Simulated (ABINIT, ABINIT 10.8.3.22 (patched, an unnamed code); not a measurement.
# CaO (Fm-3m): G0W0 with ABINIT, start to end

Wanted: ground state, empty states, screening and self-energy for CaO (Fm-3m).

Method: PBE and many-body steps on it, plane waves, in ABINIT 10.8.3.22 (patched build).

### 1. Set-up

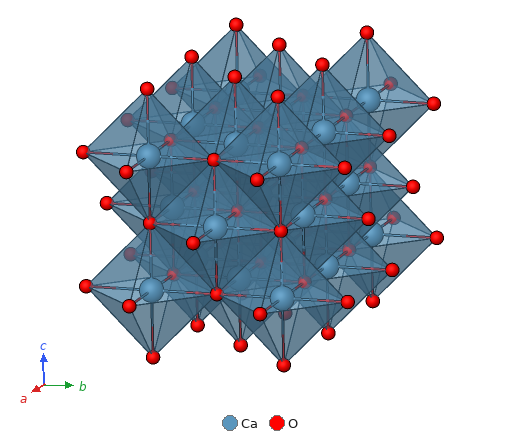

The cell as given, slightly off an axis (calcium blue, oxygen red). 2×1×1 cells are drawn. This picture shows the conventional cell, with its axes. Some periodic images of atoms are drawn too.

The cell and positions are those that the Materials Project relaxed with its own functionals (PBE, PBE+U or r2SCAN), kept fixed.

### 2. Ground state

This step: ABINIT 10.8.3.22 (patched build); DFT, PBE, plane waves, norm-conserving pseudopotentials.

The ground-state density comes first.

run.abi

```
acell 3*1.0 Angstrom
rprim 
  -0.000000000000 2.403555696000 2.403555696000
  2.403555696000 -0.000000000000 2.403555696000
  2.403555696000 2.403555696000 -0.000000000000
ntypat 2
znucl 20 8
natom 2
typat 1 2
xred 
  0.000000000000 0.000000000000 0.000000000000
  0.500000000000 0.500000000000 0.500000000000
pp_dirpath "pseudos"
pseudos "Ca.upf, O.upf"
ecut 36
ngkpt 8 8 8
nshiftk 1
shiftk 0 0 0
kptopt 1
chksymbreak 0
nband 13
occopt 1
tolvrs 1e-10
nstep 60
prtwf 0
optforces 0
optstress 0
indata_prefix "in"
outdata_prefix "out"
tmpdata_prefix "tmp"
```

Started as:

```
> abinit run.abi > log
```

Numbers of over 12 decimals in the logs are rounded to 6 here.

Log:

```text
.Version 10.8.3.22 of ABINIT. v10.8.2 released Aug 2026.

 Symmetries : space group Fm -3 m (#225); Bravais cF (face-center cubic)
================================================================================
 Values of the parameters that define the memory need of the present run
     intxc =       0    ionmov =       0      iscf =       7    lmnmax =       6
     lnmax =       6     mgfft =      36  mpssoang =       3    mqgrid =    3001
     natom =       2  nloc_mem =       1    nspden =       1   nspinor =       1
    nsppol =       1      nsym =      48    n1xccc =    2501    ntypat =       2
    occopt =       1   xclevel =       2
-    mband =          13        mffmem =           1         mkmem =          29
       mpw =        1964          nfft =       46656          nkpt =          29
================================================================================
  Rough estimation (10% accuracy) of disk space for files :
================================================================================

--------------------------------------------------------------------------------
------------- Echo of variables that govern the present computation ------------
--------------------------------------------------------------------------------
 -outvars: echo values of preprocessed input variables --------
            acell      1.8897261259E+00  1.8897261259E+00  1.8897261259E+00 Bohr

      chksymbreak           0
             ecut      3.60000000E+01 Hartree
-          fftalg         112

              ixc     -101130
              kpt      0.00000000E+00  0.00000000E+00  0.00000000E+00
                       1.25000000E-01  0.00000000E+00  0.00000000E+00
                       2.50000000E-01  0.00000000E+00  0.00000000E+00
                       3.75000000E-01  0.00000000E+00  0.00000000E+00
                       5.00000000E-01  0.00000000E+00  0.00000000E+00
                       1.25000000E-01  1.25000000E-01  0.00000000E+00
                       2.50000000E-01  1.25000000E-01  0.00000000E+00
                       3.75000000E-01  1.25000000E-01  0.00000000E+00
                       5.00000000E-01  1.25000000E-01  0.00000000E+00
   [... 18 further rows ...]
                      -3.75000000E-01  5.00000000E-01  1.25000000E-01
                      -2.50000000E-01  5.00000000E-01  2.50000000E-01
         kptrlatt        8    0    0      0    8    0      0    0    8
          kptrlen      5.13875654E+01
P           mkmem          29
            natom           2
            nband          13
            ngfft          36      36      36
             nkpt          29
            nstep          60
             nsym          48
           ntypat           2
              occ      2.000000  2.000000  2.000000  2.000000  2.000000  2.000000
                       2.000000  2.000000  0.000000  0.000000  0.000000  0.000000
                       0.000000
        optforces           0
        optstress           0
            prtwf           0
            rprim     -0.0000000000E+00  2.4035556960E+00  2.4035556960E+00
[...]
spgroup         225

           tolvrs      1.00000000E-10

             xred      0.0000000000E+00  0.0000000000E+00  0.0000000000E+00
[...]
znucl       20.00000    8.00000

================================================================================

 chkinp: Checking input parameters for consistency.

================================================================================
== DATASET  1 ==================================================================
-   mpi_nproc: 1, omp_nthreads: -1 (-1 if OMP is not activated)

--- !DatasetInfo
iteration_state: {dtset: 1, }
dimensions: {natom: 2, nkpt: 29, mband: 13, nsppol: 1, nspinor: 1, nspden: 1, mpw: 1964, }
cutoff_energies: {ecut:  36.0, pawecutdg:  -1.0, }
electrons: {nelect:   1.60000000E+01, charge:   0.00000000E+00, occopt:   1.00000000E+00, tsmear:   1.00000000E-02, }

 Real(R)+Recip(G) space primitive vectors, cartesian coordinates (Bohr,Bohr^-1):
 R(1)=  0.0000000  4.5420620  4.5420620  G(1)= -0.1100822  0.1100822  0.1100822
 R(2)=  4.5420620  0.0000000  4.5420620  G(2)=  0.1100822 -0.1100822  0.1100822
 R(3)=  4.5420620  4.5420620  0.0000000  G(3)=  0.1100822  0.1100822 -0.1100822
 Unit cell volume ucvol=  1.8740845E+02 bohr^3
 Angles (23,13,12)=  6.00000000E+01  6.00000000E+01  6.00000000E+01 degrees

 getcut: wavevector=  0.0000  0.0000  0.0000  ngfft=  36  36  36
         ecut(hartree)=     36.000   => boxcut(ratio)=   2.07500

--- Pseudopotential description ------------------------------------------------
- Ca Generated using ONCVPSP code by D. R. Hamann
- 20.00000  10.00000  171031                  znucl, zion, pspdat
12 -101130 2 -1 1766                          pspcod,pspxc,lmax,lloc,mmax
     nproj     2     2     2
  pspatm : epsatm=   12.33471919
         --- l  ekb(1:nproj) -->
[...]
pspatm: atomic psp has been read  and splines computed

- O Generated using ONCVPSP code by D. R. Hamann
-  8.00000   6.00000  171031                  znucl, zion, pspdat
12 -101130 2 -1 936                           pspcod,pspxc,lmax,lloc,mmax
     nproj     2     2     1
  pspatm : epsatm=    6.19545534
         --- l  ekb(1:nproj) -->
[...]
1   -4.717130   -1.149271
             2   -1.331955
 pspatm: atomic psp has been read  and splines computed

   2.96482793E+02                                ecore*ucvol(ha*bohr**3)
--------------------------------------------------------------------------------

_setup2: Arith. and geom. avg. npw (full set) are    1933.357    1933.335

================================================================================

--- !BeginCycle
iteration_state: {dtset: 1, }
solver: {iscf: 7, nstep: 60, nline: 4, wfoptalg: 0, }
tolerances: {tolvrs: 1.00E-10, }

     iter   Etot(hartree)      deltaE(h)  residm     vres2
 ETOT  1  -55.232203655342    -5.523E+01 9.628E-02 5.796E+02
 ETOT  2  -55.002112404306     2.301E-01 7.382E-02 1.444E+03
 ETOT  3  -55.380676062694    -3.786E-01 1.476E-02 2.326E+01
 ETOT  4  -55.386700152811    -6.024E-03 8.442E-03 1.134E+00
 ETOT  5  -55.386729525986    -2.937E-05 3.129E-03 5.579E-01
 ETOT  6  -55.386876408667    -1.469E-04 1.096E-03 2.373E-02
 ETOT  7  -55.386882285628    -5.877E-06 1.938E-03 5.017E-04
 ETOT  8  -55.386882383348    -9.772E-08 1.268E-03 2.207E-06
 ETOT  9  -55.386882383532    -1.837E-10 2.319E-03 1.289E-06
 ETOT 10  -55.386882383912    -3.801E-10 1.229E-03 7.729E-10
 ETOT 11  -55.386882383912     9.237E-14 1.963E-03 2.749E-11

 At SCF step   11       vres2   =  2.75E-11 < tolvrs=  1.00E-10 =>converged.

--- !ResultsGS
iteration_state: {dtset: 1, }
comment   : Summary of ground state results
lattice_vectors:
- [ -0.0000000,   4.5420620,   4.5420620, ]
- [  4.5420620,  -0.0000000,   4.5420620, ]
- [  4.5420620,   4.5420620,  -0.0000000, ]
lattice_lengths: [   6.42345,    6.42345,    6.42345, ]
lattice_angles: [ 60.000,  60.000,  60.000, ] # degrees, (23, 13, 12)
lattice_volume:   1.8740845E+02
convergence: {deltae:  9.237E-14, res2:  2.749E-11, residm:  1.963E-03, diffor:  0.000E+00, }
etotal    :  -5.53868824E+01
entropy   :   0.00000000E+00
fermie    :   1.87243462E-01
cartesian_stress_tensor: null
pressure_GPa: null
xred      :
- [  0.0000E+00,   0.0000E+00,   0.0000E+00, Ca]
- [  5.0000E-01,   5.0000E-01,   5.0000E-01,  O]
cartesian_forces: null
force_length_stats: {min: null, max: null, mean: null, }

 Integrated electronic density in atomic spheres:
 ------------------------------------------------
 Atom  Sphere_radius  Integrated_density
    1        2.00000          7.64901566
    2        2.00000          6.16311876
================================================================================

 ----iterations are completed or convergence reached----

 Mean square residual over all n,k,spin=   66.223E-07; max=  19.625E-04
 reduced coordinates (array xred) for    2 atoms
       0.000000000000      0.000000000000      0.000000000000
       0.500000000000      0.500000000000      0.500000000000
 rms dE/dt=  0.0000E+00; max dE/dt=  0.0000E+00; dE/dt below (all hartree)
    1       0.000000000000      0.000000000000      0.000000000000
    2       0.000000000000      0.000000000000      0.000000000000

 cartesian coordinates (angstrom) at end:
    1      0.000000     0.000000     0.000000
    2      2.403556     2.403556     2.403556
 length scales=  1.889726125908  1.889726125908  1.889726125908 bohr
              =  1.000000000000  1.000000000000  1.000000000000 angstroms
 prteigrs : about to open file out_EIG
 Fermi (or HOMO) energy (hartree) =   0.18724   Average Vxc (hartree)=  -0.38786
 Eigenvalues (hartree) for nkpt=  29  k points:
 kpt#   1, nband= 13, wtk=  0.00195, kpt=  0.0000  0.0000  0.0000 (reduced coord)
  -1.19668   -0.48954   -0.48954   -0.48954   -0.38130    0.18724    0.18724    0.18724
   0.36161    0.41644    0.41644    0.41644    0.47145
 prteigrs : prtvol=0 or 1, do not print more k-points.

--- !EnergyTerms
iteration_state     : {dtset: 1, }
comment             : Components of total free energy in Hartree
kinetic             :  2.44592291388904E+01
hartree             :  1.03474699243749E+01
xc                  : -1.16220866236986E+01
Ewald energy        : -4.15179927800345E+01
psp_core            :  1.58201400678847E+00
local_psp           : -3.93871071585460E+01
non_local_psp       :  7.51591108313625E-01
total_energy        : -5.53868823839119E+01
total_energy_eV     : -1.50715384950935E+03
band_energy         : -5.23634909764347E+00

== END DATASET(S) ==============================================================
================================================================================

 -outvars: echo values of variables after computation  --------
           etotal     -5.5386882384E+01
            nband          13
             nkpt          29
          spgroup         225
 [... the other variables as echoed above ...]

 Calculation completed.
```

It took 25 s on 1 MPI rank of Arm Neoverse V1, shared host; peak memory 0.07 GiB.

Numbers from this step:

- total energy: -1507.1538 eV
- gap: 3.662 eV
- k of the valence top: 0, 0, 0
- k of the conduction bottom: 0.5, 0.5, 0
- least direct gap: 4.035 eV

The gap is indirect, with the least direct gap 0.37 eV higher.

### 3. Bands along the symmetry lines

The cheap functional maps the bands first; the places of the edges decide which points the dearer methods must see.

run.abi

```
acell 3*1.0 Angstrom
rprim 
  -0.000000000000 2.403555696000 2.403555696000
  2.403555696000 -0.000000000000 2.403555696000
  2.403555696000 2.403555696000 -0.000000000000
ntypat 2
znucl 20 8
natom 2
typat 1 2
xred 
  0.000000000000 0.000000000000 0.000000000000
  0.500000000000 0.500000000000 0.500000000000
pp_dirpath "pseudos"
pseudos "Ca.upf, O.upf"
ecut 36
iscf -2
irdden 1
kptopt 0
nkpt 50
kpt 
  0.00000000 0.00000000 0.00000000
  0.06250000 0.00000000 0.06250000
  0.12500000 0.00000000 0.12500000
  0.18750000 0.00000000 0.18750000
  0.25000000 0.00000000 0.25000000
  0.31250000 0.00000000 0.31250000
  0.37500000 0.00000000 0.37500000
  0.43750000 0.00000000 0.43750000
  0.50000000 0.00000000 0.50000000
  0.51562500 0.03125000 0.51562500
  0.53125000 0.06250000 0.53125000
  0.54687500 0.09375000 0.54687500
  0.56250000 0.12500000 0.56250000
  0.57812500 0.15625000 0.57812500
  0.59375000 0.18750000 0.59375000
  0.60937500 0.21875000 0.60937500
  0.62500000 0.25000000 0.62500000
  0.37500000 0.37500000 0.75000000
  0.32812500 0.32812500 0.65625000
  0.28125000 0.28125000 0.56250000
  0.23437500 0.23437500 0.46875000
  0.18750000 0.18750000 0.37500000
  0.14062500 0.14062500 0.28125000
  0.09375000 0.09375000 0.18750000
  0.04687500 0.04687500 0.09375000
  0.00000000 0.00000000 0.00000000
  0.06250000 0.06250000 0.06250000
  0.12500000 0.12500000 0.12500000
  0.18750000 0.18750000 0.18750000
  0.25000000 0.25000000 0.25000000
  0.31250000 0.31250000 0.31250000
  0.37500000 0.37500000 0.37500000
  0.43750000 0.43750000 0.43750000
  0.50000000 0.50000000 0.50000000
  0.50000000 0.46875000 0.53125000
  0.50000000 0.43750000 0.56250000
  0.50000000 0.40625000 0.59375000
  0.50000000 0.37500000 0.62500000
  0.50000000 0.34375000 0.65625000
  0.50000000 0.31250000 0.68750000
  0.50000000 0.28125000 0.71875000
  0.50000000 0.25000000 0.75000000
  0.50000000 0.21875000 0.71875000
  0.50000000 0.18750000 0.68750000
  0.50000000 0.15625000 0.65625000
  0.50000000 0.12500000 0.62500000
  0.50000000 0.09375000 0.59375000
  0.50000000 0.06250000 0.56250000
  0.50000000 0.03125000 0.53125000
  0.50000000 0.00000000 0.50000000
istwfk *1
nband 15
nbdbuf 2
tolwfr 1e-08
nstep 40
prtwf 0
prtvol 0
indata_prefix "in"
outdata_prefix "out"
tmpdata_prefix "tmp"
```

Started as:

```
> abinit run.abi > log
```

Log:

```text
.Version 10.8.3.22 of ABINIT. v10.8.2 released Aug 2026.

 Symmetries : space group Fm -3 m (#225); Bravais cF (face-center cubic)
[... echo of the input left out ...]
== DATASET  1 ==================================================================
-   mpi_nproc: 1, omp_nthreads: -1 (-1 if OMP is not activated)

--- !DatasetInfo
iteration_state: {dtset: 1, }
dimensions: {natom: 2, nkpt: 50, mband: 15, nsppol: 1, nspinor: 1, nspden: 1, mpw: 1964, }
cutoff_energies: {ecut:  36.0, pawecutdg:  -1.0, }
electrons: {nelect:   1.60000000E+01, charge:   0.00000000E+00, occopt:   1.00000000E+00, tsmear:   1.00000000E-02, }

 Real(R)+Recip(G) space primitive vectors, cartesian coordinates (Bohr,Bohr^-1):
 R(1)=  0.0000000  4.5420620  4.5420620  G(1)= -0.1100822  0.1100822  0.1100822
 R(2)=  4.5420620  0.0000000  4.5420620  G(2)=  0.1100822 -0.1100822  0.1100822
 R(3)=  4.5420620  4.5420620  0.0000000  G(3)=  0.1100822  0.1100822 -0.1100822
 Unit cell volume ucvol=  1.8740845E+02 bohr^3
 Angles (23,13,12)=  6.00000000E+01  6.00000000E+01  6.00000000E+01 degrees

 getcut: wavevector=  0.0000  0.0000  0.0000  ngfft=  36  36  36
         ecut(hartree)=     36.000   => boxcut(ratio)=   2.07500

--- Pseudopotential description ------------------------------------------------
- Ca Generated using ONCVPSP code by D. R. Hamann
- 20.00000  10.00000  171031                  znucl, zion, pspdat
12 -101130 2 -1 1766                          pspcod,pspxc,lmax,lloc,mmax
     nproj     2     2     2
  pspatm : epsatm=   12.33471919
         --- l  ekb(1:nproj) -->
             0   10.063789    0.972391
             1    3.049878    0.471799
             2   -3.406671   -1.078890
 pspatm: atomic psp has been read  and splines computed

- O Generated using ONCVPSP code by D. R. Hamann
-  8.00000   6.00000  171031                  znucl, zion, pspdat
12 -101130 2 -1 936                           pspcod,pspxc,lmax,lloc,mmax
     nproj     2     2     1
  pspatm : epsatm=    6.19545534
         --- l  ekb(1:nproj) -->
[...]
2   -1.331955
 pspatm: atomic psp has been read  and splines computed

--------------------------------------------------------------------------------

================================================================================
 prteigrs : about to open file out_EIG
 Non-SCF case, kpt    1 (  0.00000  0.00000  0.00000), residuals and eigenvalues=
  1.59E-09  1.57E-09  5.35E-09  5.32E-09  1.79E-09  2.48E-09  3.73E-09  5.30E-09
  1.18E-09  3.89E-09  7.55E-09  5.01E-09  5.93E-09  7.63E-09  7.58E-09
 -1.1967E+00 -4.8954E-01 -4.8954E-01 -4.8954E-01 -3.8130E-01  1.8724E-01
  1.8724E-01  1.8724E-01  3.6161E-01  4.1644E-01  4.1644E-01  4.1644E-01
[...]
Non-SCF case, kpt    2 (  0.06250  0.00000  0.06250), residuals and eigenvalues=
  1.49E-09  5.21E-09  1.70E-09  6.99E-09  2.52E-09  2.30E-09  1.38E-09  2.87E-09
[...]
1.70E-09  2.01E-09  6.07E-09  8.30E-09  3.92E-09  8.56E-09  8.49E-09  8.42E-09
  4.95E-09  8.60E-09  9.21E-09  4.11E-09  9.13E-09  7.48E-09  1.38E-08
[...]
Non-SCF case, kpt   49 (  0.50000  0.03125  0.53125), residuals and eigenvalues=
[...]
Non-SCF case, kpt   50 (  0.50000  0.00000  0.50000), residuals and eigenvalues=
[...]
-1.1918E+00 -5.1143E-01 -4.9783E-01 -4.9783E-01 -3.7264E-01  1.3955E-01
  1.7351E-01  1.7351E-01  3.2181E-01  4.8307E-01  5.1393E-01  5.3715E-01
[...]
--- !ResultsGS
iteration_state: {dtset: 1, }
comment   : Summary of ground state results
lattice_vectors:
- [ -0.0000000,   4.5420620,   4.5420620, ]
- [  4.5420620,  -0.0000000,   4.5420620, ]
- [  4.5420620,   4.5420620,  -0.0000000, ]
lattice_lengths: [   6.42345,    6.42345,    6.42345, ]
lattice_angles: [ 60.000,  60.000,  60.000, ] # degrees, (23, 13, 12)
lattice_volume:   1.8740845E+02
convergence: {deltae:  0.000E+00, res2:  0.000E+00, residm:  9.864E-09, diffor:  0.000E+00, }
etotal    :  -5.53868824E+01
entropy   :   0.00000000E+00
fermie    :   1.87243462E-01
cartesian_stress_tensor: null
pressure_GPa: null
xred      :
- [  0.0000E+00,   0.0000E+00,   0.0000E+00, Ca]
- [  5.0000E-01,   5.0000E-01,   5.0000E-01,  O]
cartesian_forces: null
force_length_stats: {min: null, max: null, mean: null, }

 Integrated electronic density in atomic spheres:
 ------------------------------------------------
 Atom  Sphere_radius  Integrated_density
[...]
================================================================================

 ----iterations are completed or convergence reached----

 Mean square residual over all n,k,spin=   48.487E-10; max=  98.636E-10
 reduced coordinates (array xred) for    2 atoms
       0.000000000000      0.000000000000      0.000000000000
       0.500000000000      0.500000000000      0.500000000000

 cartesian coordinates (angstrom) at end:
    1      0.000000     0.000000     0.000000
    2      2.403556     2.403556     2.403556
 length scales=  1.889726125908  1.889726125908  1.889726125908 bohr
              =  1.000000000000  1.000000000000  1.000000000000 angstroms
 prteigrs : about to open file out_EIG
 Eigenvalues (hartree) for nkpt=  50  k points:
 kpt#   1, nband= 15, wtk=  1.00000, kpt=  0.0000  0.0000  0.0000 (reduced coord)
[...]
kpt#   2, nband= 15, wtk=  1.00000, kpt=  0.0625  0.0000  0.0625 (reduced coord)
[...]
kpt#   3, nband= 15, wtk=  1.00000, kpt=  0.1250  0.0000  0.1250 (reduced coord)
[...]
kpt#  49, nband= 15, wtk=  1.00000, kpt=  0.5000  0.0313  0.5313 (reduced coord)
  -1.19183   -0.51130   -0.49812   -0.49796   -0.37209    0.13964    0.17214    0.17269
   0.32392    0.48401    0.51516    0.53300    0.53716    0.60467    0.68239
 kpt#  50, nband= 15, wtk=  1.00000, kpt=  0.5000  0.0000  0.5000 (reduced coord)
  -1.19183   -0.51143   -0.49783   -0.49783   -0.37264    0.13955    0.17351    0.17351
   0.32181    0.48307    0.51393    0.53715    0.53715    0.60083    0.68220

== END DATASET(S) ==============================================================
================================================================================

 -outvars: echo values of variables after computation  --------
            nband          15
             nkpt          50
          spgroup         225
 [... the other variables as echoed above ...]

 Calculation completed.
```

Wall time 21 s (1 MPI rank); peak memory 0.08 GiB.

Numbers from this step:

```
gap                        : 3.662 eV
k of the valence top       : 0, 0, 0
k of the conduction bottom : 0.5, 0, 0.5
least direct gap           : 4.035 eV
```

The gap is 3.662 eV, as in the run before at this level.

Electronic bands along the path, in eV, zero at the top of the highest filled band; v1 is the highest filled band, c1 the lowest empty one:

```csv
point,v4,v3,v2,v1,c1,c2,c3,c4
Γ,-15.47,0.00,0.00,0.00,4.74,6.24,6.24,6.24
X,-15.24,-1.30,-0.37,-0.37,3.66,8.05,8.89,9.52
U,-14.87,-1.33,-1.20,-0.78,5.15,7.99,8.56,9.04
jump to K,-14.87,-1.33,-1.20,-0.78,5.15,7.99,8.56,9.04
Γ,-15.47,0.00,0.00,0.00,4.74,6.24,6.24,6.24
L,-14.30,-2.62,-1.19,-1.19,7.05,8.35,8.35,8.52
W,-14.86,-1.27,-1.05,-1.05,6.32,6.32,8.39,9.53
X,-15.24,-1.30,-0.37,-0.37,3.66,8.05,8.89,9.52
```

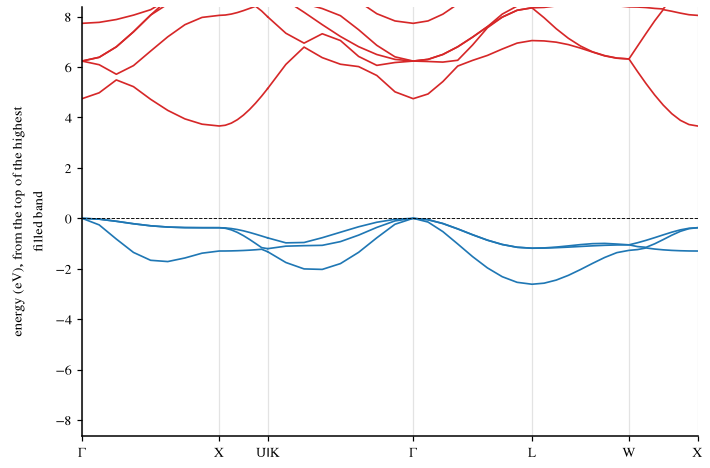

Electronic bands along the path; lines of filled and empty bands in two colours.

(Part 1 of 2 ends here.)

[Paths, hosts, dates, memory and timing lines, banners, echoed tables and standing remarks are left out of the program output.]

[Logs are printed without paths, hosts, clocks, repeated set-up lines and the standing remarks that a program may print on its own settings, such as how far it seeks lower states.]

[Runs of the session that timed out or met a known fault of the program may be left out.]

[Hosts, paths, dates, database ids (printed as entryN), source tags and the programs' standing remarks are cut or masked in the printed files.]

[G0W0 gaps are taken among the corrected bands and points alone; a level outside them can change the order at an edge.]

[Where the unnamed code stands beside ABINIT at settings called matched, ABINIT's density can come from a denser mesh and the files from another edition; pairs whose starting gaps differed by over 0.03 eV were left out, so agreement reads better than it is.]
